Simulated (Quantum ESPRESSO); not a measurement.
# Bands by layer and vacuum level of the (100) face of bcc Na (8-atom slab), part 4 of 9

Aim: the bands that angle-resolved photoemission would see on the (100) face of bcc Na (8-atom slab), and the vacuum level.

Quantum ESPRESSO 7.5; DFT, PBEsol, plane waves, ultrasoft GBRV pseudopotentials, scalar-relativistic.

So far, work function, upper face (eV): step 4 (planar potential and vacuum level) 2.63.

## Step 6: Bands by layer

The bands are solved at chosen points on the fixed potential, and their plane-wave coefficients give each state's share by layer.

bands.in reads:

```
&control
  calculation = 'bands'
  prefix = 'pes'
  outdir = './tmp'
  pseudo_dir = './pp'
  verbosity = 'high'
/
&system
  ibrav = 0
  nat = 8
  ntyp = 1
  ecutwfc = 40.0
  ecutrho = 200.0
  occupations = 'smearing'
  nbnd = 54
  smearing = 'fd'
  degauss = 0.00367
/
&electrons
  conv_thr = 4.8e-08
  mixing_beta = 0.3
  electron_maxstep = 120
  mixing_mode = 'local-TF'
  diago_full_acc = .true.
/
ATOMIC_SPECIES
Na 22.9898 na_pbesol_v1.5.uspp.F.UPF
CELL_PARAMETERS angstrom
 4.281999840 0.000000000 0.000000000
 0.000000000 4.281999840 0.000000000
 0.000000000 0.000000000 27.987001080
ATOMIC_POSITIONS crystal
Na 1.000000000 1.000000000 0.765643860
Na 0.500000000 0.500000000 0.691231890
Na 1.000000000 1.000000000 0.615594820
Na 0.500000000 0.500000000 0.538249900
Na 1.000000000 1.000000000 0.461750100
Na 0.500000000 0.500000000 0.384405180
Na 1.000000000 1.000000000 0.308768110
Na 0.500000000 0.500000000 0.234356140
K_POINTS crystal
48
 0.50000000 0.50000000 0.00000000 1
 0.47500000 0.47500000 0.00000000 1
 0.45000000 0.45000000 0.00000000 1
 0.42500000 0.42500000 0.00000000 1
 0.40000000 0.40000000 0.00000000 1
 0.37500000 0.37500000 0.00000000 1
 ! [... 40 more points ...]
 0.50000000 0.42857143 0.00000000 1
 0.50000000 0.46428571 0.00000000 1
```

Launch:

```console
$ OMP_NUM_THREADS=1 mpirun -n 4 pw.x -nk 4 -in bands.in > bands.out
```

Output:

```text
[banner, memory and clock lines left out]
Program PWSCF v.7.5 starts

          URL

     Atomic positions and unit cell read from directory:
     ./tmp/pes.save/

     Message from routine setup:
     using ibrav=0 with symmetry is DISCOURAGED, use correct ibrav instead

     G-vector sticks info

     bravais-lattice index     =            0
     lattice parameter (alat)  =       8.0918  a.u.
     unit-cell volume          =    3462.9503 (a.u.)^3
     number of atoms/cell      =            8
     number of atomic types    =            1
     number of electrons       =        72.00
     number of Kohn-Sham states=           54
     kinetic-energy cutoff     =      40.0000  Ry
     charge density cutoff     =     200.0000  Ry
     Exchange-correlation= SLA  PW   PSX  PSC
                           (   1   4  10   8   0   0   0)

     celldm(1)=   8.091807  celldm(2)=   0.000000  celldm(3)=   0.000000
     celldm(4)=   0.000000  celldm(5)=   0.000000  celldm(6)=   0.000000

     crystal axes: (cart. coord. in units of alat)
               a(1) = (   1.000000   0.000000   0.000000 )
               a(2) = (   0.000000   1.000000   0.000000 )
               a(3) = (   0.000000   0.000000   6.535965 )

     reciprocal axes: (cart. coord. in units 2 pi/alat)
               b(1) = (  1.000000  0.000000  0.000000 )
               b(2) = (  0.000000  1.000000  0.000000 )
               b(3) = (  0.000000  0.000000  0.153000 )

     PseudoPot. # 1 for Na read from file:
     ./pp/na_pbesol_v1.5.uspp.F.UPF
     Pseudo is Ultrasoft, Zval =  9.0
     Generated by new atomic code, or converted to UPF format
     Using radial grid of  819 points,  5 beta functions with:
                l(1) =   0
                l(2) =   0
                l(3) =   1
                l(4) =   1
                l(5) =   2
     Q(r) pseudized with  8 coefficients,  rinner =    1.250   1.250   1.250
                                                       1.250   1.250

     atomic species   valence    mass     pseudopotential
     Na                9.00    22.98980     Na( 1.00)

     16 Sym. Ops., with inversion, found ( 8 have fractional translation)

                                    s                        frac. trans.

      isym =  1     identity

 cryst.   s( 1) = (     1          0          0      )
                  (     0          1          0      )
                  (     0          0          1      )

 cart.    s( 1) = (  1.0000000  0.0000000  0.0000000 )
                  (  0.0000000  1.0000000  0.0000000 )
                  (  0.0000000  0.0000000  1.0000000 )

      isym =  2     180 deg rotation - cart. axis [0,0,1]

 cryst.   s( 2) = (    -1          0          0      )
                  (     0         -1          0      )
                  (     0          0          1      )

 cart.    s( 2) = ( -1.0000000  0.0000000  0.0000000 )
                  (  0.0000000 -1.0000000  0.0000000 )
                  (  0.0000000  0.0000000  1.0000000 )

      isym =  3     180 deg rotation - cart. axis [0,1,0]

 cryst.   s( 3) = (    -1          0          0      )    f =(  0.5000000 )
                  (     0          1          0      )       (  0.5000000 )
                  (     0          0         -1      )       (  0.0000000 )

 cart.    s( 3) = ( -1.0000000  0.0000000  0.0000000 )    f =(  0.5000000 )
                  (  0.0000000  1.0000000  0.0000000 )       (  0.5000000 )
                  (  0.0000000  0.0000000 -1.0000000 )       (  0.0000000 )

      isym =  4     180 deg rotation - cart. axis [1,0,0]

 cryst.   s( 4) = (     1          0          0      )    f =(  0.5000000 )
                  (     0         -1          0      )       (  0.5000000 )
                  (     0          0         -1      )       (  0.0000000 )

 cart.    s( 4) = (  1.0000000  0.0000000  0.0000000 )    f =(  0.5000000 )
                  (  0.0000000 -1.0000000  0.0000000 )       (  0.5000000 )
                  (  0.0000000  0.0000000 -1.0000000 )       (  0.0000000 )

      isym =  5     180 deg rotation - cart. axis [1,1,0]

 cryst.   s( 5) = (     0          1          0      )    f =(  0.5000000 )
                  (     1          0          0      )       (  0.5000000 )
                  (     0          0         -1      )       (  0.0000000 )

 cart.    s( 5) = (  0.0000000  1.0000000  0.0000000 )    f =(  0.5000000 )
                  (  1.0000000  0.0000000  0.0000000 )       (  0.5000000 )
                  (  0.0000000  0.0000000 -1.0000000 )       (  0.0000000 )

      isym =  6     180 deg rotation - cart. axis [1,-1,0]

 cryst.   s( 6) = (     0         -1          0      )    f =(  0.5000000 )
                  (    -1          0          0      )       (  0.5000000 )
                  (     0          0         -1      )       (  0.0000000 )

 cart.    s( 6) = (  0.0000000 -1.0000000  0.0000000 )    f =(  0.5000000 )
                  ( -1.0000000  0.0000000  0.0000000 )       (  0.5000000 )
                  (  0.0000000  0.0000000 -1.0000000 )       (  0.0000000 )

      isym =  7      90 deg rotation - cart. axis [0,0,-1]

 cryst.   s( 7) = (     0         -1          0      )
                  (     1          0          0      )
                  (     0          0          1      )

 cart.    s( 7) = (  0.0000000  1.0000000  0.0000000 )
                  ( -1.0000000  0.0000000  0.0000000 )
                  (  0.0000000  0.0000000  1.0000000 )

      isym =  8      90 deg rotation - cart. axis [0,0,1]

 cryst.   s( 8) = (     0          1          0      )
                  (    -1          0          0      )
                  (     0          0          1      )

 cart.    s( 8) = (  0.0000000 -1.0000000  0.0000000 )
                  (  1.0000000  0.0000000  0.0000000 )
                  (  0.0000000  0.0000000  1.0000000 )

      isym =  9     inversion

 cryst.   s( 9) = (    -1          0          0      )    f =(  0.5000000 )
[...]
cart.    s( 9) = ( -1.0000000  0.0000000  0.0000000 )    f =(  0.5000000 )
[...]
isym = 10     inv. 180 deg rotation - cart. axis [0,0,1]

 cryst.   s(10) = (     1          0          0      )    f =(  0.5000000 )
[...]
cart.    s(10) = (  1.0000000  0.0000000  0.0000000 )    f =(  0.5000000 )
[...]
isym = 11     inv. 180 deg rotation - cart. axis [0,1,0]

 cryst.   s(11) = (     1          0          0      )
[...]
cart.    s(11) = (  1.0000000  0.0000000  0.0000000 )
[...]
isym = 12     inv. 180 deg rotation - cart. axis [1,0,0]

 cryst.   s(12) = (    -1          0          0      )
[...]
k(   16) = (   0.1250000   0.1250000   0.0000000), wk =   0.0416667
[...]
cryst. coord.
[...]
k(   41) = (   0.5000000   0.2142857   0.0000000), wk =   0.0416667
        k(   42) = (   0.5000000   0.2500000   0.0000000), wk =   0.0416667
        k(   43) = (   0.5000000   0.2857143   0.0000000), wk =   0.0416667
        k(   44) = (   0.5000000   0.3214286   0.0000000), wk =   0.0416667
        k(   45) = (   0.5000000   0.3571429   0.0000000), wk =   0.0416667
        k(   46) = (   0.5000000   0.3928571   0.0000000), wk =   0.0416667
        k(   47) = (   0.5000000   0.4285714   0.0000000), wk =   0.0416667
        k(   48) = (   0.5000000   0.4642857   0.0000000), wk =   0.0416667

     Dense  grid:   165439 G-vectors     FFT dimensions: (  40,  40, 240)

     Smooth grid:   118393 G-vectors     FFT dimensions: (  36,  36, 216)

     Dynamical RAM for                 wfc:      12.19 MB

     Dynamical RAM for     wfc (w. buffer):      12.19 MB

     Dynamical RAM for           str. fact:       2.52 MB

     Dynamical RAM for           local pot:       0.00 MB

     Dynamical RAM for          nlocal pot:      23.48 MB

     Dynamical RAM for                qrad:       0.81 MB

     Dynamical RAM for          rho,v,vnew:      16.36 MB

     Dynamical RAM for           G-vectors:      10.37 MB

     Dynamical RAM for          h,s,v(r/c):       0.53 MB

     Dynamical RAM for          <psi|beta>:       0.09 MB

     Dynamical RAM for                 psi:      24.38 MB

     Dynamical RAM for                hpsi:      24.38 MB

     Dynamical RAM for                spsi:      24.38 MB

     Dynamical RAM for      wfcinit/wfcrot:      24.45 MB

     Dynamical RAM for           addusdens:      73.84 MB

     The potential is recalculated from file :
     ./tmp/pes.save/charge-density

     Starting wfcs are   40 randomized atomic wfcs +   14 random wfcs

     Band Structure Calculation
     Davidson diagonalization with overlap

     Computing kpt #:     1  of    12 on this pool

     Computing kpt #:     2  of    12 on this pool

     Computing kpt #:     3  of    12 on this pool

     Computing kpt #:     4  of    12 on this pool

     Computing kpt #:     5  of    12 on this pool

     Computing kpt #:     6  of    12 on this pool

     Computing kpt #:     7  of    12 on this pool

     Computing kpt #:     8  of    12 on this pool

     Computing kpt #:     9  of    12 on this pool

     Computing kpt #:    10  of    12 on this pool

     Computing kpt #:    11  of    12 on this pool

     Computing kpt #:    12  of    12 on this pool

     ethr =  6.67E-11,  avg # of iterations = 50.5

     End of band structure calculation

          k = 0.5000 0.5000 0.0000 ( 14888 PWs)   bands (ev):

   -53.3244 -53.3244 -52.9476 -52.9476 -52.9400 -52.9400 -52.9302 -52.9302
   -25.4143 -25.4143 -25.4027 -25.4027 -25.4027 -25.4027 -25.0409 -25.0409
   -25.0398 -25.0398 -25.0330 -25.0330 -25.0254 -25.0254 -25.0253 -25.0253
   -25.0226 -25.0226 -25.0184 -25.0184 -25.0138 -25.0138 -25.0076 -25.0076
     0.6797   0.6797   0.9328   0.9328   1.1178   1.1178   1.3963   1.3963
     1.4085   1.4085   1.8941   1.8941   2.0680   2.0680   2.4987   2.4987
     2.8664   2.8664   3.4830   3.4830   3.7656   3.7656

          k = 0.4750 0.4750 0.0000 ( 14870 PWs)   bands (ev):

   -53.3244 -53.3244 -52.9476 -52.9476 -52.9400 -52.9400 -52.9302 -52.9302
   -25.4143 -25.4143 -25.4027 -25.4027 -25.4027 -25.4027 -25.0408 -25.0408
   -25.0397 -25.0397 -25.0331 -25.0331 -25.0254 -25.0254 -25.0253 -25.0251
   -25.0225 -25.0225 -25.0185 -25.0184 -25.0138 -25.0137 -25.0077 -25.0076
     0.4544   0.6892   0.7151   0.9422   1.1314   1.1924   1.3501   1.4180
     1.4312   1.6216   1.8201   1.9574   2.0776   2.1028   2.4456   2.6962
     2.7959   2.8761   3.4044   3.6119   3.7507   3.7754

          k = 0.4500 0.4500 0.0000 ( 14866 PWs)   bands (ev):

   -53.3244 -53.3244 -52.9476 -52.9476 -52.9400 -52.9400 -52.9302 -52.9302
   -25.4143 -25.4143 -25.4026 -25.4026 -25.4026 -25.4026 -25.0407 -25.0405
   -25.0396 -25.0396 -25.0336 -25.0334 -25.0255 -25.0254 -25.0252 -25.0245
   -25.0225 -25.0223 -25.0190 -25.0183 -25.0137 -25.0133 -25.0077 -25.0076
[...]
2.9050   2.9925   3.1958   3.7983   3.8046   3.8054

          k = 0.4250 0.4250 0.0000 ( 14854 PWs)   bands (ev):

[...]
2.9531   2.9550   3.2877   3.7275   3.8534   3.9685

          k = 0.4000 0.4000 0.0000 ( 14844 PWs)   bands (ev):

[...]
3.0206   3.3497   3.4788   3.4958   3.9216   4.1829

          k = 0.3750 0.3750 0.0000 ( 14840 PWs)   bands (ev):

[...]
3.2793   3.3691   3.6240   3.7672   4.0094   4.0736

          k = 0.3500 0.3500 0.0000 ( 14862 PWs)   bands (ev):

[...]
3.6187   3.6822   3.8513   3.9007   4.1166   4.1501

          k = 0.3250 0.3250 0.0000 ( 14826 PWs)   bands (ev):

[...]
3.5339   3.9499   3.9666   4.1252   4.2435   4.3455

          k = 0.3000 0.3000 0.0000 ( 14802 PWs)   bands (ev):

[...]
3.4834   3.7210   4.0984   4.3899   4.6478   4.7290

          k = 0.2750 0.2750 0.0000 ( 14762 PWs)   bands (ev):

[...]
3.5353   3.6476   4.2667   4.5558   4.6054   4.7649

          k = 0.2500 0.2500 0.0000 ( 14756 PWs)   bands (ev):

[...]
3.7108   3.8311   4.4157   4.4274   4.5894   4.7414

          k = 0.2250 0.2250 0.0000 ( 14785 PWs)   bands (ev):

[...]
3.8982   4.0341   4.2551   4.3494   4.6909   4.9465

          k = 0.2000 0.2000 0.0000 ( 14771 PWs)   bands (ev):

[...]
4.0044   4.1959   4.2180   4.2566   4.9076   5.1713

          k = 0.1750 0.1750 0.0000 ( 14779 PWs)   bands (ev):

[...]
3.9294   4.0636   4.4109   4.4986   5.1448   5.4157

          k = 0.1500 0.1500 0.0000 ( 14793 PWs)   bands (ev):

[...]
3.9494   4.0126   4.6562   4.7602   5.3937   5.6796

          k = 0.1250 0.1250 0.0000 ( 14757 PWs)   bands (ev):

[...]
4.2289   4.2633   4.9190   5.0413   5.5742   5.5956

[...]
k = 0.5000 0.2143 0.0000 ( 14796 PWs)   bands (ev):

[...]
4.0107   4.0107   4.1801   4.1801   4.6835   4.6835

          k = 0.5000 0.2500 0.0000 ( 14838 PWs)   bands (ev):

[...]
3.7030   3.7030   4.0767   4.0767   4.4447   4.4447

          k = 0.5000 0.2857 0.0000 ( 14826 PWs)   bands (ev):

[...]
3.5481   3.5481   3.8093   3.8093   4.3956   4.3956

          k = 0.5000 0.3214 0.0000 ( 14866 PWs)   bands (ev):

[...]
3.3715   3.3715   3.7358   3.7358   4.0437   4.0437

          k = 0.5000 0.3571 0.0000 ( 14840 PWs)   bands (ev):

[...]
3.1797   3.1797   3.6152   3.6152   3.9347   3.9347

          k = 0.5000 0.3929 0.0000 ( 14848 PWs)   bands (ev):

[...]
3.2060   3.2060   3.3494   3.3494   4.0074   4.0074

          k = 0.5000 0.4286 0.0000 ( 14864 PWs)   bands (ev):

[...]
0.3287   0.3287   0.5927   0.5927   1.0788   1.0788   1.5454   1.5454
     1.7312   1.7312   1.8188   1.8188   2.2945   2.2945   2.5063   2.5063
     2.9977   2.9977   3.4180   3.4180   3.9044   3.9044

          k = 0.5000 0.4643 0.0000 ( 14888 PWs)   bands (ev):

   -53.3244 -53.3244 -52.9476 -52.9476 -52.9400 -52.9400 -52.9302 -52.9302
   -25.4143 -25.4143 -25.4027 -25.4027 -25.4026 -25.4026 -25.0408 -25.0408
   -25.0397 -25.0397 -25.0331 -25.0331 -25.0254 -25.0254 -25.0252 -25.0252
   -25.0225 -25.0225 -25.0185 -25.0185 -25.0137 -25.0137 -25.0077 -25.0077
     0.5499   0.5499   0.8087   0.8087   1.2680   1.2680   1.2871   1.2871
     1.5443   1.5443   1.9257   1.9257   2.0533   2.0533   2.5704   2.5704
     2.8470   2.8470   3.4997   3.4997   3.7746   3.7746

     XML data file, pseudopotentials, collected wavefunctions

                                        0.00s GPU  (     524 calls)
```

Elapsed: 1.9 min, on 4 MPI ranks of Arm Neoverse V2, shared host.

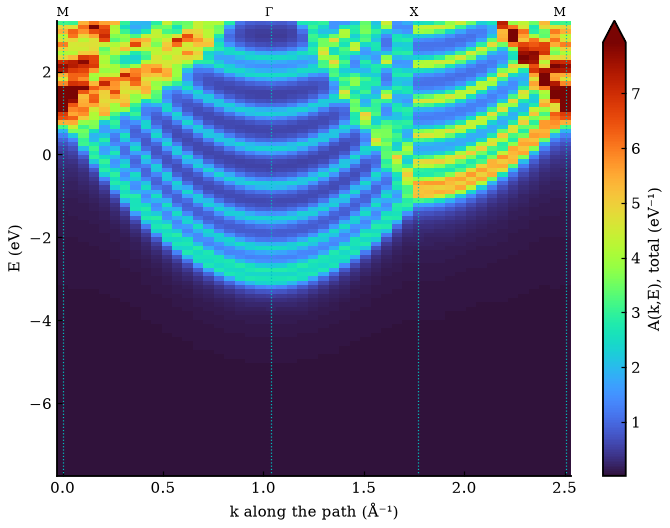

A(k,E), total over k along the path and E. Zero: Fermi level.

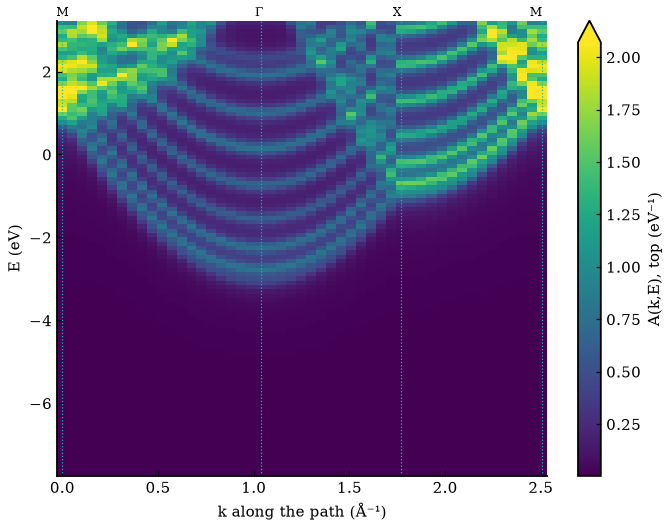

A(k,E), top over k along the path and E. Zero: Fermi level.

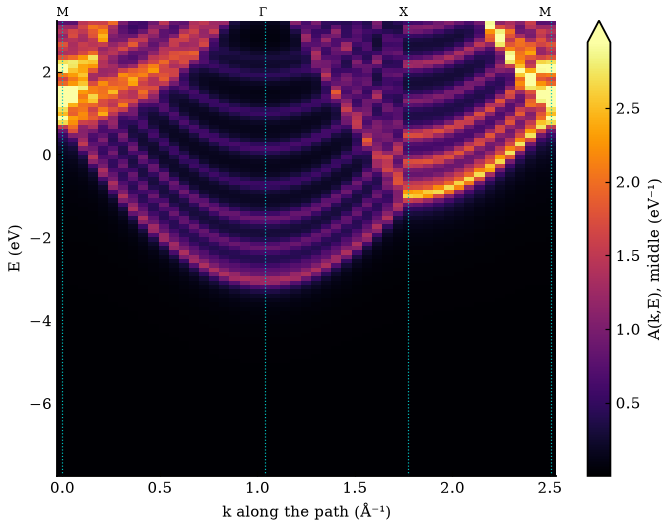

A(k,E), middle over k along the path and E. Zero: Fermi level.

Peaks of A(k,E) at the labelled points: for each region the eleven nearest the zero at most, each over 6 % of that point's highest, and the highest may be left out; weight and spread sum the levels within three half widths or 0.3 eV, so near peaks share levels. Peaks of the spectral function, the first 40 of 61 rows:

```tsv
point	weight on	E (eV)	A (1/eV)	weight near the peak	rms spread of levels (eV)
M	total	0.86	6.482	6	0.18
M	total	1.26	8.589	10	0.278
M	total	1.54	10.71	6	0.134
M	total	2.08	7.698	4	0.087
M	total	2.64	5.981	6	0.326
M	total	3	5.618	4	0.184
M	top	1.1	2.083	1.806	0.256
M	top	1.54	3.073	1.517	0.113
M	top	2.08	2.054	1.044	0.087
M	top	2.64	1.805	1.697	0.317
M	top	3	1.635	1.19	0.184
M	middle	0.84	3.065	2.64	0.204
M	middle	1.26	3.613	3.775	0.286
M	middle	1.54	3.386	2.267	0.143
M	middle	2.08	3.068	1.653	0.087
M	middle	2.64	1.789	1.87	0.328
M	middle	3	1.449	1.076	0.183
Γ	total	-3.04	2.72	2	0.142
Γ	total	-2.78	2.816	2	0.142
Γ	total	-2.26	2.49	1	0
Γ	total	-1.56	2.369	1	0
Γ	total	-0.74	2.323	1	0
Γ	total	0.14	2.312	1	0
Γ	total	1	2.316	1	0
Γ	total	1.92	2.473	2	0.217
Γ	total	2.34	2.468	2	0.217
Γ	top	-2.78	0.805	0.456	0.131
Γ	top	-2.26	0.77	0.317	0
Γ	top	-1.56	0.623	0.259	0
Γ	top	-0.74	0.683	0.294	0
Γ	top	0.14	0.787	0.345	0
Γ	top	1	0.732	0.318	0
Γ	top	1.92	0.745	0.484	0.207
Γ	top	2.34	0.459	0.484	0.207
Γ	middle	-3.04	1.346	0.759	0.121
Γ	middle	-2.26	0.865	0.353	0
Γ	middle	-1.56	0.888	0.383	0
Γ	middle	-0.74	0.568	0.237	0
Γ	middle	0.14	0.634	0.277	0
Γ	middle	1	0.55	0.238	0
```

States with weight above 0.08 nearest the zero at M of the zone, within the window kept, -3.1 to 3.3 eV (levels that the program groups as degenerate share a row):

```tsv
E (eV)	weight, total	weight, top	weight, middle
0.82	2.00	0.28	1.15
1.08	2.00	0.64	0.36
1.26	2.00	0.30	1.13
1.54	2.00	0.60	0.41
1.55	2.00	0.62	0.72
2.04	2.00	0.54	0.86
2.21	2.00	0.51	0.79
2.64	2.00	0.62	0.58
3.01	2.00	0.57	0.50
```

States with weight above 0.08 nearest the zero at Γ of the zone, within the window kept, -3.1 to 3.3 eV (levels that the program groups as degenerate share a row):

```tsv
E (eV)	weight, total	weight, top	weight, middle
-3.05	1.00	0.14	0.58
-2.77	1.00	0.32	0.18
-2.25	1.00	0.32	0.35
-1.55	1.00	0.26	0.38
-0.74	1.00	0.29	0.24
0.14	1.00	0.34	0.28
1.00	1.00	0.32	0.24
1.91	1.00	0.32	0.19
2.35	1.00	0.17	0.12
```

States with weight above 0.08 nearest the zero at X of the zone, within the window kept, -3.1 to 3.3 eV (levels that the program groups as degenerate share a row):

```tsv
E (eV)	weight, total	weight, top	weight, middle
-0.98	2.00	0.28	1.15
-0.71	2.00	0.63	0.37
-0.20	2.00	0.62	0.73
0.47	2.00	0.53	0.75
1.29	2.00	0.62	0.44
2.18	2.00	0.66	0.60
3.03	2.00	0.64	0.47
```

[end of part 4 of 9]

[Logs are printed without paths, hosts, clocks, repeated set-up lines and the standing remarks that a program may print on its own settings, such as how far it seeks lower states.]

[Hosts, paths, dates, database ids (printed as entryN), source tags and the programs' standing remarks are cut or masked in the printed files.]

[Maps of the electrostatic potential energy from the unnamed code leave out the sawtooth potential of an applied field or a dipole correction, so their vacuum need not be flat; work functions include it.]
